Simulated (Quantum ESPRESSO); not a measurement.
**MnI2: magnetism against volume**

Wanted: the trend of the moments of MnI2 with volume.

Main program and level: Quantum ESPRESSO 7.5; PBE; plane waves with GBRV 1.5 PBE potentials, no spin-orbit coupling.

The database entry behind the starting cell has ideal inner coordinates that were not refined, so it need not match the best structure at ambient conditions.

## 1. Starting point

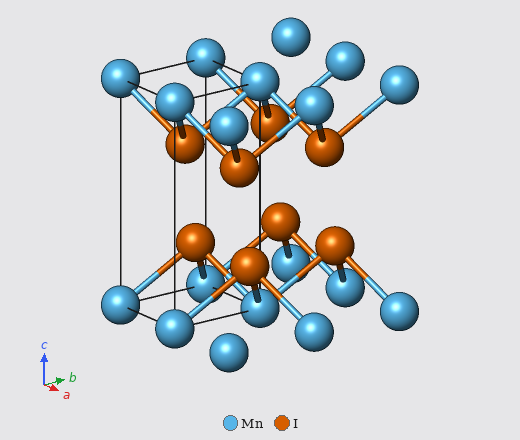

The starting structure, seen slightly off an axis (manganese blue, iodine orange). 2×2×1 cells are drawn. Bonds to atoms that aren't drawn are left out. Some periodic images of atoms are drawn too.

The cell comes from the Crystallography Open Database.

## 2. Volume 0.94, ferro +

All lengths scale alike; the factor is that of the volume. Atoms keep their fractional places. Seeded atoms are those given a starting moment.

The input, pw.in:

```
&CONTROL
  calculation = 'scf'
  prefix = 'pwscf'
  outdir = './tmp'
  pseudo_dir = './pseudo'
  disk_io = 'nowf'
  tprnfor = .true.
  tstress = .true.
/
&SYSTEM
  ibrav = 0
  celldm(1) = 8
  nat = 3
  ntyp = 2
  ecutwfc = 40
  ecutrho = 280
  nbnd = 24
  occupations = 'smearing'
  smearing = 'fd'
  degauss = 0.00367493
  nspin = 2
  starting_magnetization(1) = 0.3
  starting_magnetization(2) = 0
/
&ELECTRONS
  conv_thr = 6d-09
  electron_maxstep = 150
  mixing_beta = 0.3
/
ATOMIC_SPECIES
Mn     54.9380 mn_pbe_v1.5.uspp.F.UPF
I     126.9045 i_pbe_v1.uspp.F.UPF
CELL_PARAMETERS alat
   0.9625977197001    0.0000000000000    0.0000000000000
  -0.4812988598501    0.8336340788745    0.0000000000000
   0.0000000000000    0.0000000000000    1.5781049154686
ATOMIC_POSITIONS crystal
Mn      0.0000000000    0.0000000000    0.0000000000
I       0.3333333333    0.6666666667    0.2500000000
I       0.6666666667    0.3333333333    0.7500000000
K_POINTS automatic
6 6 6 0 0 0
```

Run with:

```
$ OMP_NUM_THREADS=1 mpirun -n 2 pw.x -nk 2 -in pw.in > pw.out
```

Output:

```text
Program PWSCF v.7.5 starts

     Message from routine setup:
     using ibrav=0 with symmetry is DISCOURAGED, use correct ibrav instead

     K-points division:     npool     =       2
     Subspace diagonalization in iterative solution of the eigenvalue problem:

     bravais-lattice index     =            0
     lattice parameter (alat)  =       8.0000  a.u.
     unit-cell volume          =     648.3748 (a.u.)^3
     number of atoms/cell      =            3
     number of atomic types    =            2
     number of electrons       =        29.00
     number of Kohn-Sham states=           24
     kinetic-energy cutoff     =      40.0000  Ry
     charge density cutoff     =     280.0000  Ry
     scf convergence threshold =      6.0E-09
     mixing beta               =       0.3000
     number of iterations used =            8  plain     mixing
     Exchange-correlation= SLA  PW   PBE  PBE
                           (   1   4   3   4   0   0   0)

     celldm(1)=   8.000000  celldm(2)=   0.000000  celldm(3)=   0.000000
     celldm(4)=   0.000000  celldm(5)=   0.000000  celldm(6)=   0.000000

     crystal axes: (cart. coord. in units of alat)
               a(1) = (   0.962598   0.000000   0.000000 )
               a(2) = (  -0.481299   0.833634   0.000000 )
               a(3) = (   0.000000   0.000000   1.578105 )

     reciprocal axes: (cart. coord. in units 2 pi/alat)
               b(1) = (  1.038856  0.599784 -0.000000 )
               b(2) = (  0.000000  1.199567  0.000000 )
               b(3) = (  0.000000 -0.000000  0.633671 )

     PseudoPot. # 1 for Mn read from file:
     mn_pbe_v1.5.uspp.F.UPF
     Pseudo is Ultrasoft + core correction, Zval = 15.0

     PseudoPot. # 2 for I  read from file:
     i_pbe_v1.uspp.F.UPF
     Pseudo is Ultrasoft + core correction, Zval =  7.0

     atomic species   valence    mass     pseudopotential
     Mn               15.00    54.93800     Mn( 1.00)
     I                 7.00   126.90450     I ( 1.00)

     Starting magnetic structure
     atomic species   magnetization
     Mn              0.300
     I               0.000

     12 Sym. Ops., with inversion, found

   Cartesian axes

     site n.     atom                  positions (alat units)
         1        Mn     tau(   1) = (   0.0000000   0.0000000   0.0000000  )
         2        I      tau(   2) = (  -0.0000000   0.5557561   0.3945262  )
         3        I      tau(   3) = (   0.4812989   0.2778780   1.1835787  )

     number of k points=    34  Fermi-Dirac smearing, width (Ry)=  0.0037
                       cart. coord. in units 2pi/alat
        k(    1) = (   0.0000000   0.0000000   0.0000000), wk =   0.0046296
        k(    2) = (   0.0000000   0.0000000   0.1056119), wk =   0.0092593
        k(    3) = (   0.0000000   0.0000000   0.2112238), wk =   0.0092593
        k(    4) = (   0.0000000   0.0000000  -0.3168357), wk =   0.0046296
        k(    5) = (   0.0000000   0.1999278   0.0000000), wk =   0.0277778
        [... 29 further k-points ...]

     Dense  grid:    51337 G-vectors     FFT dimensions: (  45,  45,  72)

     Smooth grid:    22191 G-vectors     FFT dimensions: (  32,  32,  54)

     Check: negative core charge=   -0.000014
     Generating pointlists ...
     new r_m :   0.2811 (alat units)  2.2491 (a.u.) for type    1
     new r_m :   0.2811 (alat units)  2.2491 (a.u.) for type    2

     Initial potential from superposition of free atoms

     starting charge      28.4997, renormalised to      29.0000
     Starting wfcs are   21 randomized atomic wfcs +    3 random wfcs

     Self-consistent Calculation

     iteration #  1     ecut=    40.00 Ry     beta= 0.30
     Davidson diagonalization with overlap
     ethr =  1.00E-02,  avg # of iterations =  5.2

     Threshold (ethr) on eigenvalues was too large:
     Diagonalizing with lowered threshold

     Davidson diagonalization with overlap
     ethr =  5.63E-04,  avg # of iterations =  1.6

     total energy              =    -342.56054073 Ry
     estimated scf accuracy    <       0.18505325 Ry

     total magnetization       =     5.00 Bohr mag/cell
     absolute magnetization    =     5.00 Bohr mag/cell

     iteration #  2     ecut=    40.00 Ry     beta= 0.30
     Davidson diagonalization with overlap
     ethr =  6.38E-04,  avg # of iterations =  2.0

     total energy              =    -342.59536687 Ry
     estimated scf accuracy    <       0.02726643 Ry

     total magnetization       =     5.00 Bohr mag/cell
     absolute magnetization    =     5.00 Bohr mag/cell

     [... further iterations left out ...]

     iteration #  9     ecut=    40.00 Ry     beta= 0.30
     Davidson diagonalization with overlap
     ethr =  2.06E-10,  avg # of iterations =  4.0

     negative rho (up, down):  0.000E+00 4.706E-04

     total energy              =    -342.60570529 Ry
     estimated scf accuracy    <       0.00000001 Ry

     total magnetization       =     5.00 Bohr mag/cell
     absolute magnetization    =     5.00 Bohr mag/cell

     iteration # 10     ecut=    40.00 Ry     beta= 0.30
     Davidson diagonalization with overlap
     ethr =  4.52E-11,  avg # of iterations =  2.1

     negative rho (up, down):  0.000E+00 4.703E-04

     Magnetic moment per site  (integrated on atomic sphere of radius R)
     atom   1 (R=0.281)  charge= 13.5719  magn=  4.4396
     atom   2 (R=0.281)  charge=  4.5772  magn=  0.1087
     atom   3 (R=0.281)  charge=  4.5772  magn=  0.1087

     End of self-consistent calculation

     [... lines left out ...]
     the Fermi energy is     6.1881 ev

!    total energy              =    -342.60570535 Ry
     estimated scf accuracy    <          2.6E-09 Ry
     smearing contrib. (-TS)   =      -0.00000034 Ry
     internal energy E=F+TS    =    -342.60570501 Ry

     The total energy is F=E-TS. E is the sum of the following terms:
     one-electron contribution =    -201.06445087 Ry
     hartree contribution      =     109.49104348 Ry
     xc contribution           =    -123.59552077 Ry
     ewald contribution        =    -127.43677685 Ry

     total magnetization       =     5.00 Bohr mag/cell
     absolute magnetization    =     5.00 Bohr mag/cell

     convergence has been achieved in  10 iterations

     negative rho (up, down):  0.000E+00 4.703E-04

     Forces acting on atoms (cartesian axes, Ry/au):

     atom    1 type  1   force =     0.00000000   -0.00000000    0.00000000
     atom    2 type  2   force =     0.00000000    0.00000000   -0.00378451
     atom    3 type  2   force =     0.00000000    0.00000000    0.00378451

     Total force =     0.005352     Total SCF correction =     0.000029

     Computing stress (Cartesian axis) and pressure

     negative rho (up, down):  0.000E+00 4.703E-04
          total   stress  (Ry/bohr**3)                   (kbar)     P=       16.84
   0.00011795   0.00000000   0.00000000           17.35        0.00        0.00
   0.00000000   0.00011795   0.00000000            0.00       17.35        0.00
   0.00000000   0.00000000   0.00010746            0.00        0.00       15.81

=------------------------------------------------------------------------------=
   JOB DONE.
=------------------------------------------------------------------------------=
```

Wall time 37 s (2 MPI ranks of Arm Neoverse V2, shared host); peak memory 0.37 GiB.

Spin moment in the atom's sphere by atom:

```
atom  spin moment in the atom's sphere (μB)
 Mn1                                   4.44
  I2                                   0.11
  I3                                   0.11
```

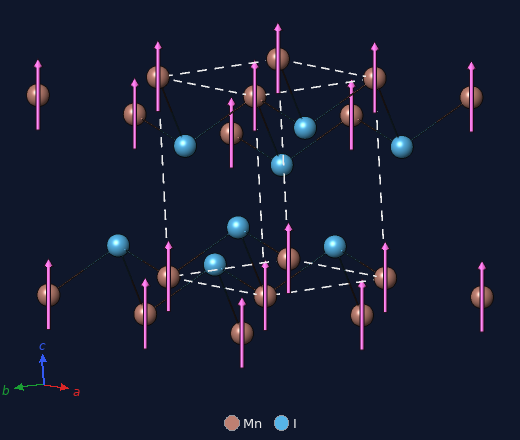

Spin moment in the atom's sphere as arrows, the longest 4.44 μB. Up and down stand for the sign. Arrows give size and sign along the axis of quantisation, drawn up and down the page. Bonds to atoms that aren't drawn are left out. 2×2×1 cells are drawn. Some periodic images of atoms are drawn too.

This step gave:

| Property | Result |
| --- | --- |
| smearing term TS | 4.68e-6 eV |
| pressure | 1.684 GPa |
| magnetization | 5 μB |
| absolute magnetization | 5 μB |
| final state | ferromagnetic |

## 3. Volume 0.94, no spin polarisation

pw.in, as its differences from that of step 2:

```diff
@@ -16,3 +16,3 @@
   ecutrho = 280
-  nbnd = 24
+  nbnd = 22
   occupations = 'smearing'
@@ -20,5 +20,2 @@
   degauss = 0.00367493
-  nspin = 2
-  starting_magnetization(1) = 0.3
-  starting_magnetization(2) = 0
 /
```

Output:

```text
     [... lines left out ...]
Program PWSCF v.7.5 starts
     [... lines left out ...]
     number of atoms/cell      =            3
     [... lines left out ...]
     number of electrons       =        29.00
     number of Kohn-Sham states=           22
     kinetic-energy cutoff     =      40.0000  Ry
     charge density cutoff     =     280.0000  Ry
     scf convergence threshold =      6.0E-09
     [... lines left out ...]
     12 Sym. Ops., with inversion, found
     [... lines left out ...]
     number of k points=    34  Fermi-Dirac smearing, width (Ry)=  0.0037
     [... lines left out ...]
     iteration # 11     ecut=    40.00 Ry     beta= 0.30
     [... lines left out ...]
     the Fermi energy is     6.1062 ev
!    total energy              =    -342.42690543 Ry
     estimated scf accuracy    <          3.5E-09 Ry
     smearing contrib. (-TS)   =      -0.00713611 Ry
     [... lines left out ...]
     convergence has been achieved in  11 iterations
     [... lines left out ...]
     Total force =     0.085505     Total SCF correction =     0.000078
     [... lines left out ...]
          total   stress  (Ry/bohr**3)                   (kbar)     P=      -66.22
     [... lines left out ...]
```

Run time: 20 s. Hardware: 2 MPI ranks; peak memory 0.32 GiB.

Read from the output:

```yaml
smearing_term_ts: 0.09709 eV
pressure: -6.622 GPa
final_state: non-magnetic (no spin polarisation)
```

## 4. Volume 1.1, ferro +

pw.in, as its differences from that of step 3:

```diff
@@ -16,3 +16,3 @@
   ecutrho = 280
-  nbnd = 22
+  nbnd = 24
   occupations = 'smearing'
@@ -20,2 +20,5 @@
   degauss = 0.00367493
+  nspin = 2
+  starting_magnetization(1) = 0.3
+  starting_magnetization(2) = 0
 /
@@ -30,5 +33,5 @@
 CELL_PARAMETERS alat
-   0.9625977197001    0.0000000000000    0.0000000000000
-  -0.4812988598501    0.8336340788745    0.0000000000000
-   0.0000000000000    0.0000000000000    1.5781049154686
+   1.0143778850974    0.0000000000000    0.0000000000000
+  -0.5071889425487    0.8784770175202    0.0000000000000
+   0.0000000000000    0.0000000000000    1.6629945135479
 ATOMIC_POSITIONS crystal
```

Output:

```text
     [... lines left out ...]
Program PWSCF v.7.5 starts
     [... lines left out ...]
     number of atoms/cell      =            3
     [... lines left out ...]
     number of electrons       =        29.00
     number of Kohn-Sham states=           24
     kinetic-energy cutoff     =      40.0000  Ry
     charge density cutoff     =     280.0000  Ry
     scf convergence threshold =      6.0E-09
     [... lines left out ...]
     12 Sym. Ops., with inversion, found
     [... lines left out ...]
     number of k points=    34  Fermi-Dirac smearing, width (Ry)=  0.0037
     [... lines left out ...]
     iteration # 11     ecut=    40.00 Ry     beta= 0.30
     [... lines left out ...]
     Magnetic moment per site  (integrated on atomic sphere of radius R)
     atom   1 (R=0.296)  charge= 13.6059  magn=  4.5720
     atom   2 (R=0.296)  charge=  4.9313  magn=  0.0867
     atom   3 (R=0.296)  charge=  4.9313  magn=  0.0867
     [... lines left out ...]
     the Fermi energy is     4.3800 ev
!    total energy              =    -342.59946937 Ry
     estimated scf accuracy    <          1.0E-09 Ry
     smearing contrib. (-TS)   =      -0.00000001 Ry
     [... lines left out ...]
     total magnetization       =     5.00 Bohr mag/cell
     absolute magnetization    =     5.00 Bohr mag/cell
     convergence has been achieved in  11 iterations
     [... lines left out ...]
     Total force =     0.039778     Total SCF correction =     0.000005
     [... lines left out ...]
          total   stress  (Ry/bohr**3)                   (kbar)     P=      -27.51
     [... lines left out ...]
```

Elapsed: 53 s, on 2 MPI ranks; peak memory 0.37 GiB; 1.8 min of CPU time.

This step gave:

```
smearing term TS       : 7.64e-8 eV
pressure               : -2.751 GPa
magnetization          : 5 μB
absolute magnetization : 5.001 μB
final state            : ferromagnetic
largest moment         : 4.572 μB
```

## 5. All points

The runs not shown differ from these in the moved quantity alone.

States, by row:

```
volume        ferro +  no spin polarisation
  0.94  ferromagnetic          non-magnetic
  0.97  ferromagnetic          non-magnetic
     1  ferromagnetic          non-magnetic
  1.03  ferromagnetic          non-magnetic
  1.06  ferromagnetic          non-magnetic
   1.1  ferromagnetic          non-magnetic
```

Largest site moment, ferro + against volume:

```
volume (factor)  largest site moment, ferro + (μB)
         0.9400                               4.44
         0.9700                               4.47
         1.0000                               4.50
         1.0300                               4.52
         1.0600                               4.54
         1.1000                               4.57
```

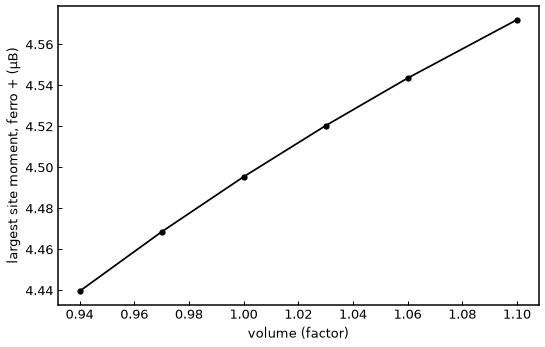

Largest site moment, ferro + against volume.

Energy less that of the parallel start, no spin polarisation against volume:

```
volume (factor)  energy less that of the parallel start, no spin polarisation (meV a seeded atom)
         0.9400                                                                              2433
         0.9700                                                                              2583
         1.0000                                                                              2721
         1.0300                                                                              2847
         1.0600                                                                              2963
         1.1000                                                                              3103
```

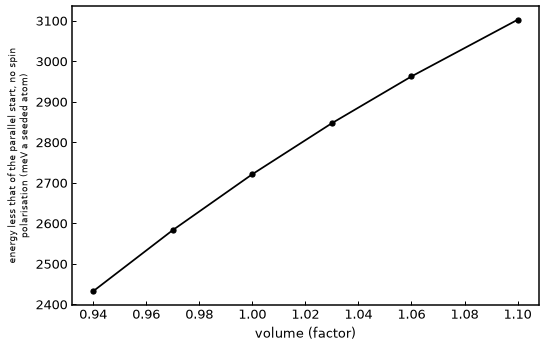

Energy less that of the parallel start, no spin polarisation against volume.

Energy over the lowest against volume; values in meV an atom:

```
volume (factor)  ferro +  no spin polarisation
         0.9400     7.47                   818
         0.9700    0.268                   861
         1.0000        0                   907
         1.0300     5.40                   955
         1.0600     15.8                  1003
         1.1000     35.7                  1070
```

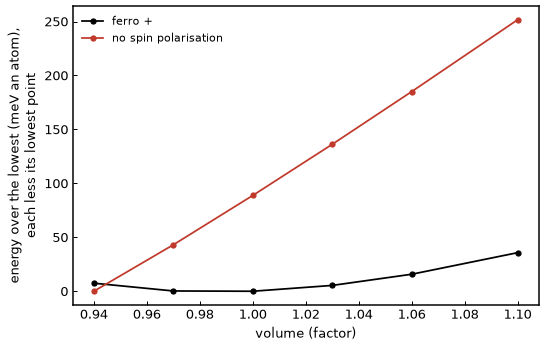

Energy over the lowest against volume. Each curve is drawn from its own lowest point.

## 6. What came out

```yaml
moment_parallel_start: 4.44 to 4.57 μB
states_met_from_these_starts: ferromagnetic
```

**Reading.** The moment of the parallel start goes from 4.44 μB at 0.94 to 4.57 μB at 1.1. The net moment of the cell goes from 5 to 5 μB. The radius of the spheres follows the nearest distance, so part of the change of the site moments is the spheres'. Only a parallel start was run beside the spinless one, so opposed or spiral orders, which may lie lower, are not probed.

[Logs and program files are shortened in this print: banners, set-up blocks, solver, clock and traceback lines can be left out without a mark of their own.]

[Logs are printed without paths, hosts, clocks, repeated set-up lines and the standing remarks that a program may print on its own settings, such as how far it seeks lower states.]

[Hosts, paths, dates, database ids (printed as entryN), source tags and the programs' standing remarks are cut or masked in the printed files.]

[Where a cell is said to come from a database of computed structures, the database is the Materials Project.]
